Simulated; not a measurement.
# GaGe₂H (triplet): from a generated start to a stationary point

Aim: relax a generated start of GaGe₂H (triplet) and see which bonds hold.

The runs use an electronic-structure code, Gaussian basis; UKS PBE0/def2-TZVP.

### 1 Where the work starts

4 atoms, charge 0, spin multiplicity 3.

Atoms are counted from 1 here; the program's logs count them from 0.

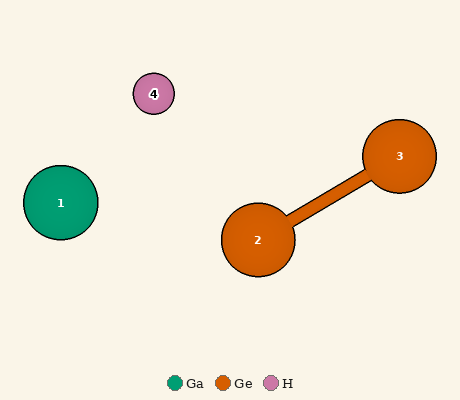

Start geometry, drawn with gallium teal, germanium orange, hydrogen pink; atoms are numbered from 1 in the order of the file.

The start was built by rule and, where that kept it together, relaxed with GFN2-xTB. Sticks and bond lists go by distance. No spin-orbit coupling is included. 

### 2 The run

Input file in.yaml:

```yaml
crystal:
  periodic: [false, false, false]
  atoms:
    - {symbol: Ga, position_ang: [-2.505284, 0.562874, 0.000280]}
    - {symbol: Ge, position_ang: [0.090951, -0.621133, -0.000249]}
    - {symbol: Ge, position_ang: [2.325528, 0.056524, -0.000030]}
    - {symbol: H, position_ang: [-0.850298, 1.754038, 0.000716]}
basis:
  gaussian: {orbitals: def2-TZVP}
magnetization: {spin_polarized: true, initial_magnetization: 2}
hamiltonian: {xc: pbe0}
relax: {f_tol: 0.004, max_steps: 80}
```

Started as:

```
$ dft run in.yaml --threads 1 --pin off --events-out ev --progress --plain --max-ram 2176MiB
```

What it wrote, cut to the lines that bear on the results:

```text
Functional definition: PBE0
  name "PBE0"
  cite "Adamo & Barone, J. Chem. Phys. 110, 6158 (1999) doi:10.1063/1.478522"
  cite "Perdew, Burke & Ernzerhof, Phys. Rev. Lett. 77, 3865 (1996) doi:10.1103/PhysRevLett.77.3865"
  parent pbe
[...]
1053 factors; integrals over basis functions are off by at most 2.5e-4 eV
[...]
mean field -165407.01283793 eV, -6078.5956048937 hartree, gradient 2.1e-5 eV, S^2 2.010026; 4 other end points of the search recorded, 0 dependent functions left out
[...]
reference -165407.01286328 eV, -6078.5956058252 hartree; 49, 47 occupied and 101, 103 virtual orbitals, 1053 factors
relax step   1: F+E_penalty+E_count = -165407.01283793 eV  Δ(F+E_penalty+E_count) = +0.000e0 eV  max|allowed force component| = 1.168e0 eV/Å  Δτ_max = 0.0000 Å  (80 SCF iters, accepted)
[...]
relax step   3: F+E_penalty+E_count = -165407.70874357 eV  Δ(F+E_penalty+E_count) = -2.886e-1 eV  max|allowed force component| = 6.181e-1 eV/Å  Δτ_max = 0.1990 Å  (54 SCF iters, accepted)
[...]
relax step   5: F+E_penalty+E_count = -165407.77666443 eV  Δ(F+E_penalty+E_count) = -6.792e-2 eV  max|allowed force component| = 2.256e-1 eV/Å  Δτ_max = 0.0974 Å  (51 SCF iters, accepted)
[...]
relax step   7: F+E_penalty+E_count = -165407.79433784 eV  Δ(F+E_penalty+E_count) = -3.738e-3 eV  max|allowed force component| = 4.428e-2 eV/Å  Δτ_max = 0.0450 Å  (53 SCF iters, accepted)
[...]
relax step   8: F+E_penalty+E_count = -165407.79477297 eV  Δ(F+E_penalty+E_count) = -4.351e-4 eV  max|allowed force component| = 7.278e-3 eV/Å  Δτ_max = 0.0149 Å  (54 SCF iters, accepted)
[...]
relax step   9: F+E_penalty+E_count = -165407.79478722 eV  Δ(F+E_penalty+E_count) = -1.425e-5 eV  max|allowed force component| = 9.534e-4 eV/Å  Δτ_max = 0.0033 Å  (46 SCF iters, accepted)
1054 factors; integrals over basis functions are off by at most 9.2e-4 eV
[...]
mean field -165407.79478722 eV, -6078.6243410002 hartree, gradient 5.1e-6 eV, S^2 2.007226; 4 other end points of the search recorded, 0 dependent functions left out
[...]
reference -165407.79481255 eV, -6078.6243419311 hartree; 49, 47 occupied and 101, 103 virtual orbitals, 1054 factors
Total energy: -165407.79481255 eV, -6078.6243419311 hartree
Atom 0 at    -2.551338     0.504256     0.000258 Å, force    -0.000180    -0.000588    -0.000000 eV/Å
Atom 1 at    -0.079986    -0.173407    -0.000067 Å, force    -0.000386    -0.000401    -0.000000 eV/Å
Atom 2 at     2.347306     0.002778    -0.000052 Å, force    -0.000152     0.000036     0.000000 eV/Å
Atom 3 at    -0.655085     1.418676     0.000578 Å, force     0.000718     0.000953     0.000000 eV/Å
Dipole moment:    -0.369565     0.010639     0.000013 e Å
```

Wall time 3.8 min (1 thread of Arm Neoverse V1, shared host); peak memory 0.53 GiB.

Step by step: (the energy doesn't fall at every step)

| step | energy from step 1 (eV) | largest force component (eV/Å) |
| --- | --- | --- |
| 1 | 0.0000 | 1.1677 |
| 2 | -0.4073 | 0.8196 |
| 3 | -0.6959 | 0.6181 |
| 4 | -0.6269 | 1.8422 |
| 5 | -0.7638 | 0.2256 |
| 6 | -0.7778 | 0.1028 |
| 7 | -0.7815 | 0.0443 |
| 8 | -0.7819 | 0.0073 |
| 9 | -0.7819 | 0.0010 |

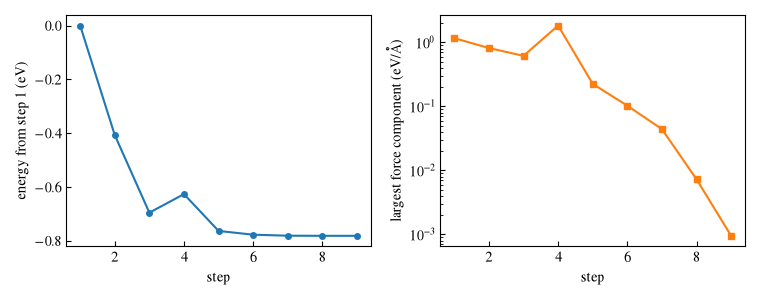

Energy and force, step by step.

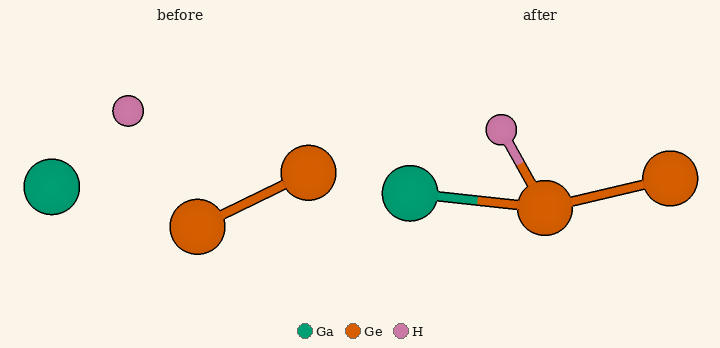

Before and after, at one scale.

Bonds that changed most:

| bond | before (Å) | after (Å) | change (Å) |
| --- | --- | --- | --- |
| Ge2–H4 | 2.555 | 1.693 | -0.862 |
| Ga1–Ge2 | 2.853 | 2.563 | -0.291 |
| Ge2–Ge3 | 2.335 | 2.434 | +0.099 |

Mulliken charges at the end point, from the report:

| atom | value (e) |
| --- | --- |
| Ga1 | 0.20 |
| Ge2 | -0.15 |
| Ge3 | -0.05 |
| H4 | 0.00 |

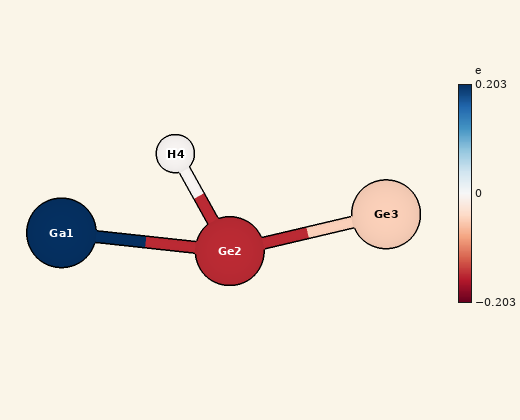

Mulliken charges at the end point, from the report, as colours on the atoms.

At the end: Bond lengths: Ga1–Ge2 2.563 Å, Ge2–Ge3 2.434 Å, Ge2–H4 1.693 Å. Angles: Ga1–Ge2–Ge3 160.5°, Ga1–Ge2–H4 54.8°, Ge3–Ge2–H4 105.7°.

### 3 What came out

| quantity | value |
| --- | --- |
| steps | 9 |
| energy gained | 0.782 eV |
| shift from the start (rms) | 0.312 Å |
| total energy | -165407.7948 eV |
| dipole moment | 1.78 D |
| ⟨S²⟩ | 2.007 |

In words: By distance, Ga1–Ge2, Ge2–H4 formed. Ge2–H4 went from 2.555 to 1.693 Å. No vibrations were run, so this is a stationary point, not a proven minimum, and this spin need not be the ground state's.
